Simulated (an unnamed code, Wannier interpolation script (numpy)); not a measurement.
## MnSe: cost and accuracy of the Hall conductivities

Aim: repeat the whole chain for MnSe with tighter settings, and see what each step buys.

Main program and level: unnamed code; PBE, plane waves, spinors with spin–orbit coupling; Wannier interpolation.

The database entry behind the starting cell is an old determination (1938), so it need not match the best structure at ambient conditions.

## (1) Starting point

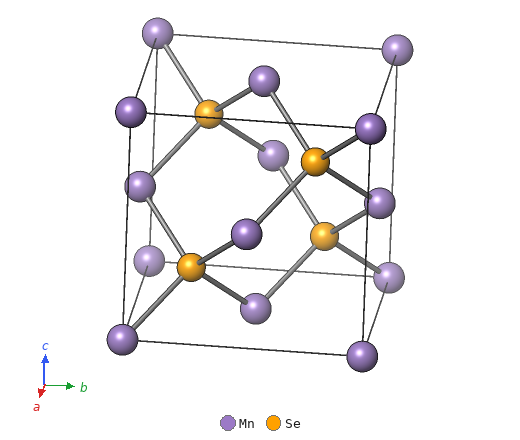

The cell as given, slightly off an axis (manganese light purple, selenium orange). This picture shows the conventional cell, with its axes. Bonds to atoms that aren't drawn are left out. Some periodic images of atoms are drawn too.

The cell is taken from the Crystallography Open Database. 

## (2) Self-consistent run, the unnamed code

Without spin–orbit coupling the anomalous Hall conductivity of a collinear magnet vanishes, so the run uses two-component states. It also sets the energy scale for the windows of the Wannier step. With the coupling on, the direction of the moments lowers the symmetry and decides which components may be finite. A path through the zone is solved too, as a test for the model.

Starting order: parallel moments, majority spin along (0.00, 1.00, 0.00).

input.yaml reads:

```yaml
crystal:
  lattice:
    - [0.0, 2.91, 2.91]
    - [2.91, 0.0, 2.91]
    - [2.91, 2.91, 0.0]
  atoms:
    - { symbol: Mn, position: [0.0, 0.0, 0.0], spin: 4.5, spin_axis: [0.0, 1.0, 0.0] }
    - { symbol: Se, position: [0.25, 0.25, 0.25] }
kpoints:
  mp_grid: { grid: [5, 5, 5] }
  band_path:
    path:
      - [0.0, 0.0, 0.0]
      - [-0.5, -0.5, 0.0]
      - [-0.375, -0.375, 0.25]
      - [-0.375, 0.0, 0.375]
      - [0.0, 0.0, 0.0]
      - [0.0, 0.0, 0.5]
    npoints: 15
scf:
  occupations: { method: fermi_dirac, width: 0.05 }
  n_extra_bands: 9
  max_iter: 120
hamiltonian:
  xc: pbe
  pseudopotentials: { kind: nc_fr }
magnetization:
  noncollinear: true
  spin_orbit: true
basis:
  ecutwfc: 910.0
output:
  write_bands: true
  eigenvalues: true
checkpoint:
  write: ck
```

Launch:

```console
$ dft run input.yaml --threads 2 --pin off --max-ram 5120MiB --backend cpu --events-out ev --progress --plain --runs-dir out
```

Numbers of over 12 decimals in the logs are rounded to 6 here.

Output:

```text
Warning: basis.ecutwfc = 910 eV is below the records' recommended 1306.14654 eV, and the density's cutoff is lower with it unless basis.ecutrho_ratio is high enough to keep the records' density cutoff: compare with a run at a higher cutoff
scf.n_extra_bands = 9 over 31 filled bands (N_el = 31.0): the run solves 40 bands
Engine: dft, aarch64-unknown-linux-gnu
Pseudopotentials: kind: nc_fr
[...]
k-point 0: bands = [... 27 lower, 5.7183, 8.7729, 8.8640, 8.9488, 9.2546, 9.4378, 9.4409, 10.2248, ... 5 higher]
  k-point 1: bands = [... 27 lower, 5.7044, 7.1030, 8.4359, 8.5296, 9.3946, 9.4093, 10.4662, 10.6751, ... 5 higher]
  k-point 2: bands = [... 27 lower, 5.6843, 5.7280, 7.8761, 7.9583, 9.4803, 9.5012, 9.6122, 10.7562, ... 5 higher]
  k-point 23: bands = [... 27 lower, 5.4775, 5.7370, 6.0300, 6.8912, 8.8353, 9.2123, 9.7284, 10.0374, ... 5 higher]
[key lines of the parts left out:]
SCF converged after 11 iterations
Magnetization: |M| = 4.9359 μB,  M = (-0.0000, +4.9359, -0.0000) μB
Free energy (F): -6261.789653 eV
Fermi energy:    8.636755 eV
```

It took 34 s on 2 threads of Arm Neoverse V2, shared host; peak memory 0.69 GiB; 68 s of CPU time.

This step gave:

* Fermi energy: 8.637 eV
* magnetization: 4.936 μB

The run ends ferromagnetic, in the typed pattern.

The cutoff lies under the one recommended for these potentials, to save time; total energies need not be converged at it.

## (3) Wannier functions

The dense sums are done on a tight-binding model made from this coarse mesh. The frozen window covers the Fermi energy, where the model has to be best; the outer window reaches high to give the trial orbitals states to project on.

Trial orbitals: Mn 4s, Mn 3d, Se 4s and Se 4p (20 spinor functions). The windows are counted from the Fermi energy of the run before: outer to 10.3 eV above it, frozen to 2.0 eV.

input.yaml, the sections that differ from step 2:

```yaml
kpoints:
  mp_grid: { grid: [5, 5, 5] }
checkpoint:
  read: ck
  post_process_only: true
output:
  wannier:
    kmesh: [4, 4, 4]
    projections:
      - { species: Mn, l: s, shell: 4 }
      - { species: Mn, l: d, shell: 3 }
      - { species: Se, l: s, shell: 4 }
      - { species: Se, l: p, shell: 4 }
    seedname: w
    disentanglement:
      window: [-5.51, 18.97]
      frozen_window: [-5.51, 10.64]
      conv_tol: 1.0e-07
      mix: 1.0
    minimise: true
    conv_tol: 1.0e-05
    max_iter: 1500
    write_tb: true
    ahc: { kmesh: [16, 16, 16], sigma_tolerance_s_per_cm: 10.0 }
# crystal, scf, hamiltonian, magnetization, basis: as in step 2
```

Output:

```text
[...]
Crystal: 2 atoms, lattice volume = 49.284 Å³
Basis set: ecut = 910 eV, 3119 PW (Γ)
Bands: 40, of which v1, the nominal top of the filled ones, is band 31 counted from 1 (30 counted from 0)
Symmetry: 4 space group operations + 4 with time reversal
[...]
k-points: 24 of 125 (time reversal used)
Projection manifold: j_resolved (fully-relativistic pseudo-atomic orbitals)
[...]
WARN: <dir> 530 periodic images of 514 elements of H(R) lie 4.88e-4 to 1.95e-3 Å beyond their element's nearest image, near the 9.77e-4 Å window within which an element is shared among its images; whether they share it moves the interpolated H(k) by 3.1e-2 eV (Frobenius norm, root mean square over the Brillouin zone); at the model's own mesh points H(k) does not change
[key lines of the parts left out:]
Magnetization: |M| = 4.9359 μB,  M = (+0.0000, +4.9359, -0.0000) μB
Free energy (F): -6261.789653 eV
Fermi energy:    8.636755 eV
```

It took 41 s on 2 threads; peak memory 0.62 GiB; 80 s of CPU time.

Numbers from this step:

* gauge-invariant spread: 22.15 Å²
* total spread: 26.44 Å²
* line searches of the spread: 70
* subspace iterations: 17
* mean miss of frozen states between mesh points: 0.006006 eV

The run warns that some states missed the solver's threshold; the test on the path below shows whether that reached the model.

## (4) Berry-phase sums

The Berry curvature peaks sharply where spin–orbit coupling splits states near the Fermi energy, so the sum is repeated on finer meshes, and a temperature smooths the occupation step.

A script picks the subspace from the projections, lowers the spread by a short descent, and takes spin and orbital operators from the orthonormalised projections. Pairs of states closer than 0.02 eV are damped in the spin and orbital sums (the key broadening serves the optics alone). Meshes are rounded to multiples of the Wannier mesh, and the results are averaged over the point group, which imposes its zeros and equalities. The tops of the windows are set anew from the energies on the Wannier mesh. Vectors are given as (σ_yz, σ_zx, σ_xy). The axis is that of the majority spin, which the programs print as a positive magnetization (up less down electrons); the magnetic moment of electrons points against their spin, so papers that count along it give the other sign.

berry.in reads:

```
seed = w
model = projections
fermi_energy = 8.63676
temperature = 300
threads = 2
electrons = 13
moments = -0.000 4.081 -0.000  0.000 0.180 0.000
meshes = 20 20 20  40 40 40  64 64 64
reduce_mesh = true
outer_window = -5.51 18.38
frozen_window = -5.51 10.64
subspace_iterations = 15
spread_steps = 150
start = atomic
broadening = 0.1
plane = -0.5 -0.0 -0.5  1 0 0  0 0 1
plane_points = 61
node_window = 0.2
node_mesh = 14
tight_binding_limit = true
bands_file = bands.tsv
path = 0 0 0  -0.5 -0.5 0  -0.375 -0.375 0.25  -0.375 -0 0.375  0 0 0  0 0 0.5
check_window = 1.5
```

Launch:

```console
$ python berry.py berry.in
```

Output:

```text
Wannier interpolation of Berry-phase quantities

 bands 47, functions 20, k-points 64 (4 4 4), neighbours 8
 states in the outer window: 23 to 28; frozen: 16 to 18
 subspace: Omega_I = 22.4989 A^2 after 15 iterations; least singular value of the projections 3.12e-01; spread descent 15 steps; share on the trial orbitals 0.9841
 total spread 28.9507 A^2
   n      centre (A)                     spread (A^2)
   1   -0.0010    0.0000    0.0000     3.2376
   2    0.0010    0.0000    0.0000     3.2376
   3   -0.0001    0.0000    0.0000     0.7741
   4    0.0001    0.0000    0.0000     0.7741
   5    0.0005    0.0000    0.0000     0.8597
   6   -0.0005    0.0000    0.0000     0.8597
[...]
sums are averaged over 8 operations of the point group (4 with time reversal)
 Fermi level of the model for 13 electrons at 300 K: 8.6633 eV (+27 meV from the typed one)

 bands on the path within 1.5 eV of the Fermi level: miss against the run's own, r.m.s. 17.9 meV, largest 102 meV (712 levels)
 model ready after 3 s

 anomalous Hall conductivity at the Fermi level (S/cm)
   mesh            T = 0: yz          zx          xy    |  T: yz          zx          xy       seconds   points summed
   20   20   20          0.0        -7.7         0.0  |         0.0       -29.5         0.0       2.5      8000
   40   40   40          0.0        -5.4         0.0  |         0.0       -20.6         0.0       3.2     10112
   64   64   64          0.0       -15.6         0.0  |         0.0       -26.7         0.0      11.0     37696
 mesh 20 20 20: spin Hall z:xy x:yz y:zx       3.3      -0.4      11.1; orbital     -36.0      31.5      11.3; Nernst   0.000   0.302   0.000
 mesh 40 40 40: spin Hall z:xy x:yz y:zx       3.3      -0.3       8.7; orbital     -35.1      34.4      11.4; Nernst   0.000   0.192   0.000
 mesh 64 64 64: spin Hall z:xy x:yz y:zx       3.4      -0.4       9.8; orbital     -33.9      34.0      11.4; Nernst   0.000   0.335   0.000
 without the off-diagonal position elements, mesh 40 40 40, at T:         0.0       -21.0         0.0
 largest part removed by the averaging on the shifted mesh 20 20 20 (noise of model and mesh): ahc 2, shc 1, ohc 15

 at the Fermi level, T = 300 K: states below 13.000, density of states 0.888 /eV a cell
 anomalous Nernst conductivity yz zx xy (A/(m K)):     0.000     0.335     0.000
 plasma energies xx yy zz (eV):    1.044    1.061    1.044
 spin moment of the model (muB):    0.000    4.882    0.000
 orbital moment about the atoms (muB):   0.0000   0.0184   0.0000
 spin Hall conductivity ((hbar/e) S/cm); rows current, columns field
   x         0.0        0.0        0.0
             0.0        0.0       -0.4
             0.0       -3.4        0.0
   y         0.0        0.0       -9.8
             0.0        0.0        0.0
             9.8        0.0        0.0
   z         0.0        3.4        0.0
             0.4        0.0        0.0
             0.0        0.0        0.0
 orbital (atom-centred) Hall conductivity ((hbar/e) S/cm); rows current, columns field
   x         0.0        0.0        0.0
             0.0        0.0       34.0
             0.0       33.9        0.0
   y         0.0        0.0      -11.4
             0.0        0.0        0.0
            11.4        0.0        0.0
   z         0.0      -33.9        0.0
           -34.0        0.0        0.0
             0.0        0.0        0.0
 Berry curvature dipole D_ab:  -0.0014   0.0000   0.0000   0.0000   0.0000   0.0000   0.0000   0.0000   0.0014

[...]
curvature map on 61 x 61 points: largest |Omega| x y z (A^2)      137.1      205.3      137.1

 touching points of neighbouring bands within 0.2 eV: 1 found (0 s; the search isn't exhaustive)
    k (fractional)              lower band  E-EF (eV)  Chern number
   0.0225   0.0000   0.0225       11       0.095       -1

 done after 23 s
```

It took 23 s on 2 threads; peak memory 0.14 GiB.

Counting electrons on the dense mesh moves the Fermi energy by +27 meV from the typed one; the mesh and smearing of the self-consistent run and the miss of the model all enter. All sums of the script use the moved value.

The model follows the run's bands within 1.5 eV of the Fermi energy to 18 meV r.m.s. and 102 meV at worst, inside the 50 and 400 meV that were set as limits.

On the meshes from coarse to fine the Hall conductivity along the spin axis at 300 K reads -29, -21 and -27 S/cm. The value is small, and the last step changes it by about 6.

On the meshes from coarse to fine the spin Hall component y:zx at 300 K reads 11, 9 and 10 (hbar/e) S/cm. The value is small, and the last step changes it by about 1.

T = 300 K, mesh [64, 64, 64]. Anomalous Hall conductivity, zx against shift of the Fermi energy, zero at the neutral filling:

```
shift of the Fermi energy (eV)  anomalous Hall conductivity, zx (S/cm)
                          -1.4                                    -193
                          -1.2                                    -274
                          -1.0                                    -378
                          -0.8                                    -120
                          -0.6                                    2.10
                          -0.4                                    13.3
                          -0.2                                     8.4
                           0.0                                   -26.7
                           0.2                                   -96.7
                           0.4                                    -119
                           0.6                                    -436
                           0.8                                    -570
                           1.0                                     461
                           1.2                                    77.5
                           1.4                                     116
```

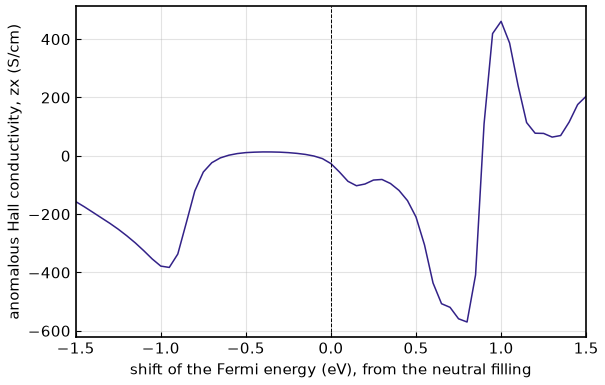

Anomalous Hall conductivity, zx against shift of the Fermi energy.

T = 300 K, mesh [64, 64, 64]. Spin Hall conductivity, y:zx against shift of the Fermi energy, zero at the neutral filling:

```
shift of the Fermi energy (eV)  spin Hall conductivity, y:zx ((hbar/e) S/cm)
                         -1.50                                          72.9
                         -1.25                                           119
                         -1.00                                           181
                         -0.75                                          30.2
                         -0.50                                          -1.6
                         -0.25                                          -1.8
                          0.00                                          9.80
                          0.25                                           -16
                          0.50                                         -94.3
                          0.75                                          -208
                          1.00                                           193
                          1.25                                            40
                          1.50                                          99.5
```

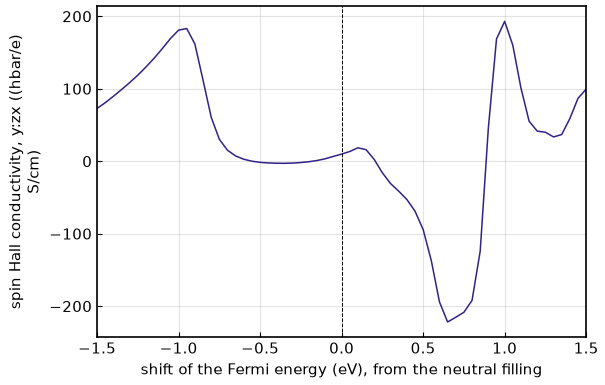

Spin Hall conductivity, y:zx, plotted against shift of the Fermi energy.

## (5) The state with spin–orbit coupling, the unnamed code

The chain is run anew with the cutoff, the self-consistent mesh and the top of the frozen window raised together, so their effects aren't told apart.

Starting order: parallel moments, majority spin along (0.00, 1.00, 0.00).

input.yaml, the sections that differ from step 3:

```yaml
kpoints:
  mp_grid: { grid: [6, 6, 6] }
  band_path:
    path:
      - [0.0, 0.0, 0.0]
      - [-0.5, -0.5, 0.0]
      - [-0.375, -0.375, 0.25]
      - [-0.375, 0.0, 0.375]
      - [0.0, 0.0, 0.0]
      - [0.0, 0.0, 0.5]
    npoints: 15
basis:
  ecutwfc: 1040.0
output:
  write_bands: true
  eigenvalues: true
checkpoint:
  write: ck
# crystal, scf, hamiltonian, magnetization: as in step 3
```

Launch:

```console
$ dft run input.yaml --threads 2 --pin off --max-ram 5120MiB --backend cpu --events-out ev --progress --plain --runs-dir out
```

Output:

```text
[...]
Crystal: 2 atoms, lattice volume = 49.284 Å³
Basis set: ecut = 1040 eV, 3719 PW (Γ)
Bands: 40, of which v1, the nominal top of the filled ones, is band 31 counted from 1 (30 counted from 0)
Symmetry: 4 space group operations + 4 with time reversal
[...]
k-points: 41 of 216 (time reversal used)
[...]
k-point 0: bands = [... 27 lower, 5.7148, 8.7683, 8.8591, 8.9434, 9.2588, 9.4466, 9.4496, 10.2198, ... 5 higher]
  k-point 1: bands = [... 27 lower, 5.6956, 7.4173, 8.5303, 8.6257, 9.3949, 9.4079, 10.4816, 10.5369, ... 5 higher]
  k-point 2: bands = [... 27 lower, 5.7165, 6.0279, 8.0230, 8.1080, 9.4211, 9.4408, 9.8332, 10.9115, ... 5 higher]
  k-point 40: bands = [... 27 lower, 5.3850, 5.4703, 5.9140, 6.5793, 8.6607, 9.2088, 9.7155, 9.9490, ... 5 higher]
[key lines of the parts left out:]
SCF converged after 11 iterations
Magnetization: |M| = 4.9281 μB,  M = (+0.0000, +4.9281, +0.0000) μB
Free energy (F): -6262.547176 eV
Fermi energy:    8.634424 eV
```

The job ended after 52 s (2 threads; peak memory 0.79 GiB; 1.7 min of CPU time).

This step gave:

```yaml
fermi_energy: 8.634 eV
magnetization: 4.928 μB
```

The run ends ferromagnetic, in the typed pattern.

Against the run before, the free energy moves by -379 meV an atom.

## (6) Wannier functions

The Wannier step is made anew for this run.

Trial orbitals: Mn 4s, Mn 3d, Se 4s and Se 4p (20 spinor functions). The windows are counted from the Fermi energy of the run before: outer to 10.3 eV above it, frozen to 2.5 eV.

input.yaml, the sections that differ from step 5:

```yaml
kpoints:
  mp_grid: { grid: [6, 6, 6] }
checkpoint:
  read: ck
  post_process_only: true
output:
  wannier:
    kmesh: [4, 4, 4]
    projections:
      - { species: Mn, l: s, shell: 4 }
      - { species: Mn, l: d, shell: 3 }
      - { species: Se, l: s, shell: 4 }
      - { species: Se, l: p, shell: 4 }
    seedname: w
    disentanglement:
      window: [-5.51, 18.96]
      frozen_window: [-5.51, 11.16]
      conv_tol: 1.0e-07
      mix: 1.0
    minimise: true
    conv_tol: 1.0e-05
    max_iter: 1500
    write_tb: true
    ahc: { kmesh: [16, 16, 16], sigma_tolerance_s_per_cm: 10.0 }
# crystal, scf, hamiltonian, magnetization, basis: as in step 5
```

Output:

```text
[...]
Crystal: 2 atoms, lattice volume = 49.284 Å³
Basis set: ecut = 1040 eV, 3719 PW (Γ)
Bands: 40, of which v1, the nominal top of the filled ones, is band 31 counted from 1 (30 counted from 0)
Symmetry: 4 space group operations + 4 with time reversal
[...]
k-points: 41 of 216 (time reversal used)
Projection manifold: j_resolved (fully-relativistic pseudo-atomic orbitals)
[...]
--- Band table (eV; the first three rows and the last of 41) ---
  k-point 0: bands = [... 27 lower, 5.7148, 8.7683, 8.8591, 8.9434, 9.2588, 9.4466, 9.4496, 10.2198, ... 5 higher]
  k-point 1: bands = [... 27 lower, 5.6956, 7.4173, 8.5303, 8.6257, 9.3949, 9.4079, 10.4816, 10.5369, ... 5 higher]
  k-point 2: bands = [... 27 lower, 5.7165, 6.0279, 8.0230, 8.1080, 9.4211, 9.4408, 9.8332, 10.9115, ... 5 higher]
  k-point 40: bands = [... 27 lower, 5.3850, 5.4703, 5.9140, 6.5793, 8.6607, 9.2088, 9.7155, 9.9490, ... 5 higher]
[...]
[key lines of the parts left out:]
Magnetization: |M| = 4.9281 μB,  M = (+0.0000, +4.9281, -0.0000) μB
Free energy (F): -6262.547176 eV
Fermi energy:    8.634424 eV
```

Elapsed: 56 s, on 2 threads; peak memory 0.71 GiB; 1.9 min of CPU time.

Numbers from this step:

| Item | Value |
| --- | --- |
| gauge-invariant spread | 22.86 Å² |
| total spread | 27.67 Å² |
| line searches of the spread | 49 |
| subspace iterations | 71 |
| mean miss of frozen states between mesh points | 0.01050 eV |

The run warns that some states missed the solver's threshold; the test on the path below shows whether that reached the model.

(Part 1 of 2 ends here.)

[Logs and program files are shortened in this print: banners, set-up blocks, solver, clock and traceback lines can be left out without a mark of their own.]

[Logs are printed without paths, hosts, clocks, repeated set-up lines and the standing remarks that a program may print on its own settings, such as how far it seeks lower states.]

[Hosts, paths, dates, database ids (printed as entryN), source tags and the programs' standing remarks are cut or masked in the printed files.]

[Where a cell is said to come from a database of computed structures, the database is the Materials Project.]

[Lattice constants of own cells that a recipe calls measured were typed without a cited source.]
